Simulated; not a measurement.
**LaIO: a O atom hops into a vacancy**

Aim: the barrier for O9 to jump 2.89 Å into the empty O site beside it, in a 2×2×1 supercell of LaIO with one O atom removed. The band relaxes its own ends first.

Method: DFT PBE, plane waves, PAW, scalar-relativistic, no spin polarisation.

## 1. The system as given

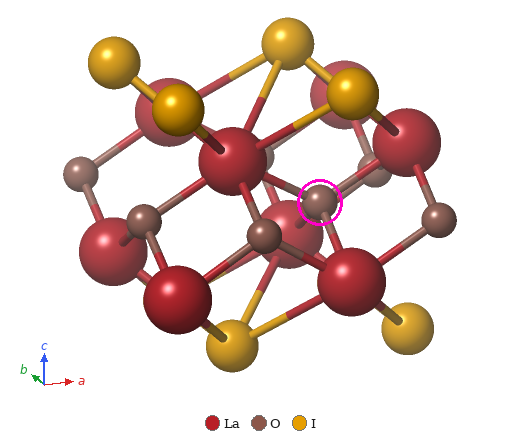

The starting structure, seen from a free direction (lanthanum red, oxygen brown, iodine amber). Each atom of the cell is drawn once, at one copy chosen for all pictures, so bonds across the cell's faces may be missing. Ringed: O9.

The empty site lies at (0.02, 8.24, -0.02) Å, and O9 starts at (2.05, 6.18, 0.05) Å. All atoms were shaken by about 0.02 Å to break the symmetry.

Structure file:

```xyz
23
Lattice="8.2385 0.0000 0.0000 0.0000 8.2385 0.0000 0.0000 0.0000 9.0715" Properties=species:S:1:pos:R:3 pbc="T T T"
La    0.0139    2.0439    1.2110
La    2.0765   -0.0164    7.8348
O     2.0572    2.0134    0.0044
I     0.0086    2.0174    5.9728
I     2.0637    0.0303    3.1175
La    0.0036    6.1768    1.1854
La    2.0388    4.1062    7.8474
O     0.0019    4.1404    0.0179
O     2.0520    6.1796    0.0457
I    -0.0008    6.1979    6.0212
I     2.0640    4.1011    3.0877
La    4.1251    2.0284    1.2118
La    6.2019    0.0245    7.8300
O     4.1068    0.0220    0.0318
O     6.1843    2.0529   -0.0104
I     4.1134    2.0714    5.9647
I     6.1922   -0.0575    3.1085
La    4.0894    6.1815    1.2160
La    6.1977    4.1157    7.8328
O     4.1062    4.1536   -0.0244
O     6.1694    6.2003   -0.0027
I     4.1228    6.2051    6.0089
I     6.2109    4.1269    3.1112
```

## 2. Nudged elastic band

crystal.atoms is the first end and neb.final_atoms the second, which differs in O9 alone.

Input file input.yaml:

```yaml
crystal:
  lattice:
    - [8.238548, 0.0, 0.0]
    - [0.0, 8.238548, 0.0]
    - [0.0, 0.0, 9.071547]
  atoms:
    - { symbol: La, position: [0.00168356, 0.24808911, 0.13349046] }
    - { symbol: La, position: [0.25205172, -0.00198985, 0.86366559] }
    - { symbol: O, position: [0.24970906, 0.24439104, 0.00048538] }
    - { symbol: I, position: [0.00104342, 0.24486837, 0.65841366] }
    - { symbol: I, position: [0.25049365, 0.00368311, 0.34366031] }
    - { symbol: La, position: [0.00043919, 0.74974657, 0.1306686] }
    - { symbol: La, position: [0.24746786, 0.49841828, 0.86505521] }
    - { symbol: O, position: [0.00022503, 0.50256434, 0.00197561] }
    - { symbol: O, position: [0.24907156, 0.75008269, 0.00504313] }
    - { symbol: I, position: [-9.175e-05, 0.75230802, 0.66374179] }
    - { symbol: I, position: [0.25053159, 0.49779092, 0.34037434] }
    - { symbol: La, position: [0.50070646, 0.24620928, 0.13358194] }
    - { symbol: La, position: [0.7527931, 0.00296945, 0.86314005] }
    - { symbol: O, position: [0.49848834, 0.00266713, 0.00351019] }
    - { symbol: O, position: [0.75065151, 0.24918703, -0.00114787] }
    - { symbol: I, position: [0.49928185, 0.25142803, 0.65751816] }
    - { symbol: I, position: [0.75161603, -0.00697565, 0.34266805] }
    - { symbol: La, position: [0.49637507, 0.7503118, 0.13404942] }
    - { symbol: La, position: [0.75228067, 0.49957039, 0.86345044] }
    - { symbol: O, position: [0.49841644, 0.50416409, -0.00268673] }
    - { symbol: O, position: [0.74884411, 0.75259482, -0.00029279] }
    - { symbol: I, position: [0.50042889, 0.7531822, 0.66238863] }
    - { symbol: I, position: [0.75388464, 0.50092163, 0.34295829] }
kpoints:
  mp_grid: { grid: [2, 2, 2] }
magnetization:
  spin_polarized: false
scf:
  occupations: { method: fermi_dirac, width: 0.05 }
hamiltonian:
  pseudopotentials: { kind: paw }
  xc: pbe
basis:
  ecutwfc: 420
neb:
  images: 3
  relax_end_points: true
  climbing: true
  f_tol: 0.05
  max_iterations: 40
  order_check: false
  final_atoms:
    - { symbol: La, position: [0.00168356, 0.24808911, 0.13349046] }
    - { symbol: La, position: [0.25205172, -0.00198985, 0.86366559] }
    - { symbol: O, position: [0.24970906, 0.24439104, 0.00048538] }
    - { symbol: I, position: [0.00104342, 0.24486837, 0.65841366] }
    - { symbol: I, position: [0.25049365, 0.00368311, 0.34366031] }
    - { symbol: La, position: [0.00043919, 0.74974657, 0.1306686] }
    - { symbol: La, position: [0.24746786, 0.49841828, 0.86505521] }
    - { symbol: O, position: [0.00022503, 0.50256434, 0.00197561] }
    - { symbol: O, position: [0.00210526, 0.99981246, -0.00216144] }
    - { symbol: I, position: [-9.175e-05, 0.75230802, 0.66374179] }
    - { symbol: I, position: [0.25053159, 0.49779092, 0.34037434] }
    - { symbol: La, position: [0.50070646, 0.24620928, 0.13358194] }
    - { symbol: La, position: [0.7527931, 0.00296945, 0.86314005] }
    - { symbol: O, position: [0.49848834, 0.00266713, 0.00351019] }
    - { symbol: O, position: [0.75065151, 0.24918703, -0.00114787] }
    - { symbol: I, position: [0.49928185, 0.25142803, 0.65751816] }
    - { symbol: I, position: [0.75161603, -0.00697565, 0.34266805] }
    - { symbol: La, position: [0.49637507, 0.7503118, 0.13404942] }
    - { symbol: La, position: [0.75228067, 0.49957039, 0.86345044] }
    - { symbol: O, position: [0.49841644, 0.50416409, -0.00268673] }
    - { symbol: O, position: [0.74884411, 0.75259482, -0.00029279] }
    - { symbol: I, position: [0.50042889, 0.7531822, 0.66238863] }
    - { symbol: I, position: [0.75388464, 0.50092163, 0.34295829] }
```

Launch:

```console
$ dft run input.yaml --threads 4 --pin off --max-ram 8192MiB --backend cpu --events-out ev --progress --plain --runs-dir out
```

Standard output, cut to the lines that bear on the results:

```text
Warning: neb: disabling space-group detection — the band's intermediate images generally break the endpoint symmetry, so no spatial operation reduces the k-mesh or symmetrises the density, except that a semilocal band can use its path's symmetry ahead of convergence; time reversal is [...]
Warning: RAYON_NUM_THREADS=4 ignored (pool sized by the plan → 4); use --threads N
[...]
Pseudopotentials: kind: paw
Pseudopotential: La, paw, valence charge 11, recommended cutoff 420 eV (normal), La.paw
Pseudopotential: O, paw, valence charge 6, recommended cutoff 420 eV (normal), O.paw
Pseudopotential: I, paw, valence charge 17, recommended cutoff 420 eV (normal), I.paw
Functional definition: PBE
[...]
parallel-image band execution: 3 concurrent image workers
NEB image 0
Crystal: 23 atoms, lattice volume = 615.719 Å³
Basis set: ecut = 420 eV, 12055 PW (Γ), exchange–correlation on 120×120×128 points (8 copies of the dense FFT grid, shifted against one another)
Bands: 160, of which v1, the nominal top of the filled ones, is band 133 counted from 1 (132 counted from 0)
Symmetry: 1 space group operations
k-points: 8
[...]
SCF iter   1: F=—  HF=-114118.885467 eV  |F-HF|=—  |Δ(HF+E_count)|=         —  Δρ=3.69e-3  dr2=1.56e-1  ethr=1.77e-3  ⟨swp⟩=8.5  Hψ=5908  notcnv=0
[...]
NSCF: frozen V_eff on 8 k-points
NEB image 4
[...]
NSCF: frozen V_eff on 8 k-points
NEB end point (image 0): max|allowed force component| = 8.689e-1 eV/Å (the criterion of neb.relax_end_points is 1.000e-2)
NEB end point (image 4): max|allowed force component| = 9.135e-1 eV/Å (the criterion of neb.relax_end_points is 1.000e-2)
NEB image 0, for its relaxation
[...]
NEB image 0, for its relaxation
[...]
SCF iter   2: F=—  HF=-114119.418281 eV  |F-HF|=—  |Δ(HF+E_count)|=   1.25e-2  Δρ=1.66e-2  dr2=3.34e0  ethr=1.67e-3  ⟨swp⟩=7.8  Hψ=4450  notcnv=1  defer=2
```

## 3. The output, continued

Output, continued, cut to the lines that bear on the results:

```text
[...]
SCF iter   3: F=—  HF=-114118.614573 eV  |F-HF|=—  |Δ(HF+E_count)|=   8.04e-1  Δρ=3.09e-3  dr2=5.62e-2  ethr=1.26e-3  ⟨swp⟩=7.4  Hψ=3092  notcnv=0  defer=2
[...]
NEB image 0, for its relaxation
[...]
NEB image 0, for its relaxation
[...]
NEB image 0
[...]
NSCF: frozen V_eff on 8 k-points
NEB end point (image 0): relaxed in 30 SCF iterations, 0.215053 eV lower, largest move of an atom 0.097 Å; not tested for a saddle point
NEB image 4, for its relaxation
[...]
NEB image 4, for its relaxation
[...]
NEB image 4, for its relaxation
[...]
NEB image 4, for its relaxation
[...]
NEB image 4
[...]
SCF iter   3: F=-114119.073731 eV  HF=-114119.073731 eV  |F-HF|=2.26e-9  |Δ(HF+E_count)|=  6.11e-10  Δρ=5.97e-7  dr2=2.86e-9  ethr=3.72e-12  ⟨swp⟩=1.2  Hψ=3280  notcnv=0
[...]
NSCF: frozen V_eff on 8 k-points
```

## 4. The output, continued

Output, continued, cut to the lines that bear on the results:

```text
NEB end point (image 4): relaxed in 30 SCF iterations, 0.220988 eV lower, largest move of an atom 0.107 Å; not tested for a saddle point
NEB image 1
SCF iter   1: F=—  HF=-114117.846990 eV  |F-HF|=—  |Δ(HF+E_count)|=         —  Δρ=6.65e-3  dr2=1.03e0  ethr=1.77e-3  ⟨swp⟩=8.8  Hψ=5839  notcnv=0
[...]
NEB image 2
[...]
NEB image 3
[...]
SCF iter  10: F=-114117.615318 eV  HF=-114117.615318 eV  |F-HF|=3.89e-8  |Δ(HF+E_count)|=   7.39e-8  Δρ=3.43e-6  dr2=7.27e-8  ethr=3.76e-11  ⟨swp⟩=5.6  Hψ=4257  notcnv=0
[...]
NEB iter   1: max|band force component| = 3.477e0 eV/Å  barrier→ = 3.2054 eV  barrier← = 3.2054 eV  Δτ_max = 0.1929 Å  (55 SCF iters)
[...]
NEB iter   5: max|band force component| = 6.576e-2 eV/Å  barrier→ = 2.2060 eV  barrier← = 2.2060 eV  CI = image 2  Δτ_max = 0.0059 Å  (23 SCF iters)
[...]
    - { symbol: La, position: [0.7436766765080658, -0.002756875766522942, 0.8629611555416438] }
    - { symbol: O, position: [0.4989084649472487, -0.004856954700697533, -0.004604173720550112] }
    - { symbol: O, position: [0.7552850529597505, 0.24488734688689776, 9.093457448031421e-5] }
    - { symbol: I, position: [0.5117846475238074, 0.26127111989073337, 0.6612590400306295] }
    - { symbol: I, position: [0.7493685189968204, 0.004902535566636152, 0.33731075779707925] }
    - { symbol: La, position: [0.5070033945713972, 0.7524137164060059, 0.13721326726816188] }
    - { symbol: La, position: [0.7529287580085484, 0.5024121159435914, 0.8722451361183654] }
    - { symbol: O, position: [0.4954059360360075, 0.5047643807411136, 9.155322704649346e-5] }
    - { symbol: O, position: [0.7517761186786576, 0.7545190741051819, 0.004785514092271285] }
    - { symbol: I, position: [0.5013178383413381, 0.7447502818548433, 0.6628731729513266] }
    - { symbol: I, position: [0.7389011365586966, 0.4883851935488171, 0.3389238808707553] }
```

Run time: 2.8 min. Hardware: 4 threads of AMD EPYC 9R45 (Zen 5), shared host; peak memory 4 GiB.

## 5. The band, image by image

The 3 inner images lie between the fixed ends 0 and 4. Energy is taken from image 0, and the path length is the program's own coordinate along the band.

| image | path (Å) | energy (eV) | O9 x y z (Å) | band force (eV/Å) |
| --- | --- | --- | --- | --- |
| 0 | 0.000 | 0.0000 | 2.04 6.20 0.00 | - |
| 1 | 0.753 | 0.9748 | 1.56 6.68 0.00 | 0.015 |
| 2* | 1.507 | 2.2051 | 1.03 7.21 0.00 | 0.016 |
| 3 | 2.260 | 0.9738 | 0.50 7.74 0.00 | 0.015 |
| 4 | 3.014 | 0.0000 | 0.03 8.21 0.00 | - |

The star marks the climbing image.

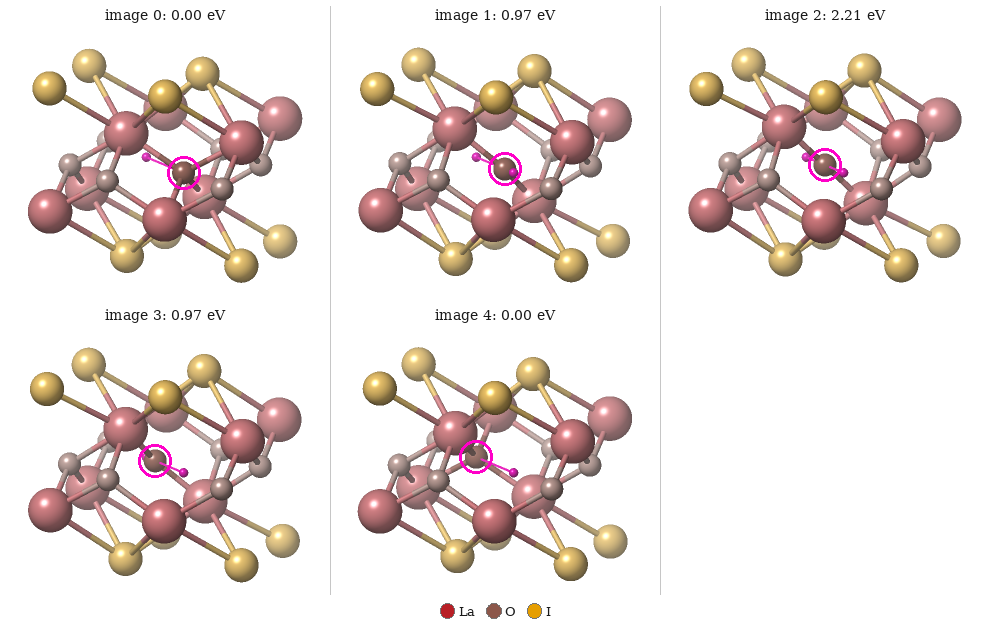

The images of the last band, seen slightly off an axis. Ringed: O9. The magenta line is the track of the ringed atom over the whole band, with dots at its ends. Each atom of the cell is drawn once, at one copy chosen for all pictures, so bonds across the cell's faces may be missing; the others are paled. Sticks join atoms closer than a bonding distance in each image.

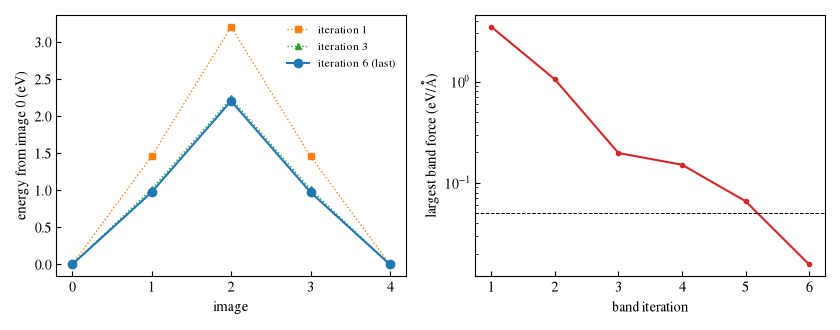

Left: energy of each image for early iterations and the last one (lines only join the points; early values far above the last band run off the scale). Right: the largest band force by iteration, with the threshold dashed.

How the highest energy settled:

| iteration | highest image above image 0 (eV) | largest band force (eV/Å) |
| --- | --- | --- |
| 1 | 3.2054 | 3.477 |
| 2 | 2.4520 | 1.051 |
| 3 | 2.2422 | 0.197 |
| 4 | 2.2125 | 0.151 |
| 5 | 2.2060 | 0.066 |
| 6 | 2.2051 | 0.016 |

Positions of all images (Å):

```xyz
23
Lattice="8.239 0.000 0.000 0.000 8.239 0.000 0.000 0.000 9.072" Properties=species:S:1:pos:R:3 pbc="T T T" image=0 dE=0.0000
La    0.002    2.104    1.247
La    2.108   -0.001    7.828
O     2.038    2.034    0.002
I     0.002    2.032    6.045
I     2.036   -0.001    3.032
La    0.002    6.132    1.248
La    2.056    4.118    7.877
O     0.002    4.118   -0.003
O     2.038    6.202    0.002
I     0.003    6.204    6.045
I     2.077    4.118    3.081
La    4.122    2.052    1.199
La    6.136   -0.001    7.828
O     4.122   -0.001    0.007
O     6.205    2.034    0.002
I     4.121    2.074    5.995
I     6.208   -0.002    3.031
La    4.121    6.183    1.199
La    6.187    4.118    7.877
O     4.121    4.118    0.003
O     6.205    6.202    0.002
I     4.122    6.162    5.995
I     6.166    4.118    3.081
23
Lattice="8.239 0.000 0.000 0.000 8.239 0.000 0.000 0.000 9.072" Properties=species:S:1:pos:R:3 pbc="T T T" image=1 dE=0.9748
La    0.017    2.094    1.250
La    2.077    0.060    7.674
O     2.043    2.045   -0.043
I    -0.016    2.063    6.013
I     2.096    0.020    3.127
La   -0.059    6.163    1.400
La    2.018    4.105    7.868
O     0.037    4.115    0.030
O     1.561    6.679    0.002
I    -0.019    6.144    5.948
I     2.115    4.109    3.055
La    4.113    2.031    1.158
La    6.145   -0.016    7.824
O     4.124   -0.036   -0.027
O     6.211    2.028    0.002
I     4.203    2.127    6.005
I     6.177    0.017    3.062
La    4.135    6.222    1.206
La    6.209    4.126    7.916
O     4.066    4.174    0.002
O     6.195    6.197    0.046
I     4.130    6.125    6.019
I     6.113    4.036    3.069
23
Lattice="8.239 0.000 0.000 0.000 8.239 0.000 0.000 0.000 9.072" Properties=species:S:1:pos:R:3 pbc="T T T" image=2 dE=2.2051
La    0.024    2.113    1.245
La    2.132    0.068    7.597
O     2.024    2.046   -0.042
I    -0.039    2.066    6.013
I     2.091    0.027    3.141
La   -0.067    6.108    1.476
La    2.041    4.063    7.828
O     0.041    4.130    0.043
O     1.033    7.207    0.001
I    -0.026    6.149    5.933
I     2.104    4.110    3.060
La    4.101    2.037    1.161
La    6.127   -0.023    7.828
O     4.110   -0.040   -0.042
O     6.222    2.018    0.001
I     4.216    2.152    5.999
I     6.174    0.040    3.060
La    4.177    6.199    1.245
La    6.203    4.139    7.913
O     4.081    4.159    0.001
O     6.194    6.216    0.043
I     4.130    6.136    6.013
I     6.087    4.024    3.075
23
Lattice="8.239 0.000 0.000 0.000 8.239 0.000 0.000 0.000 9.072" Properties=species:S:1:pos:R:3 pbc="T T T" image=3 dE=0.9738
La    0.047    2.071    1.205
La    2.124    0.013    7.673
O     2.028    2.061   -0.028
I    -0.050    2.067    6.018
I     2.084    0.032    3.125
La   -0.011    6.116    1.399
La    2.048    4.082    7.823
O     0.022    4.131    0.045
O     0.505    7.736    0.000
I    -0.031    6.156    5.947
I     2.081    4.113    3.060
La    4.095    2.050    1.157
La    6.169   -0.046    7.867
O     4.109   -0.021   -0.045
O     6.238    2.002    0.000
I     4.191    2.140    6.004
I     6.173    0.051    3.054
La    4.158    6.192    1.249
La    6.191    4.145    7.915
O     4.093    4.148    0.000
O     6.180    6.212    0.028
I     4.127    6.159    6.012
I     6.101    4.049    3.068
23
Lattice="8.239 0.000 0.000 0.000 8.239 0.000 0.000 0.000 9.072" Properties=species:S:1:pos:R:3 pbc="T T T" image=4 dE=0.0000
La    0.009    2.058    1.197
La    2.063    0.044    7.825
O     2.063    2.058    0.006
I    -0.012    2.057    5.992
I     2.063   -0.028    3.028
La   -0.042    6.178    1.244
La    2.063    4.072    7.826
O     0.027    4.142   -0.001
O     0.028    8.213   -0.002
I     0.029    6.177    6.044
I     2.063    4.143    3.028
La    4.117    2.058    1.197
La    6.183   -0.006    7.874
O     4.099   -0.025   -0.001
O     6.182    2.058    0.000
I     4.138    2.059    5.992
I     6.182    0.014    3.078
La    4.168    6.177    1.244
La    6.183    4.124    7.874
O     4.099    4.142    0.000
O     6.181    6.178   -0.007
I     4.097    6.178    6.043
I     6.182    4.103    3.078
```

## 6. What came out

```
                    quantity                                                                   value
      relaxation of the ends  0.215 eV lower, moves up to 0.10 Å; 0.221 eV lower, moves up to 0.11 Å
            barrier forwards                                                                2.205 eV
           barrier backwards                                                                2.205 eV
second end relative to first                                                                0.000 eV
               highest image                                                   2 of 0 to 4, climbing
             band iterations                                                                       6
```

What this shows: The barrier from the first end is 2.21 eV, 85 times kT at 300 K, which at an assumed attempt frequency of 10^13 s⁻¹ means a rate near 10^-24 s⁻¹. Both ends agree in energy to 1 meV. The input switches the test of curvatures off, so the top was not shown to be a first-order saddle. The cell of 23 atoms is small, so the barrier is not converged with size. The vacancy is neutral in this ionic crystal; charged ones weren't run.
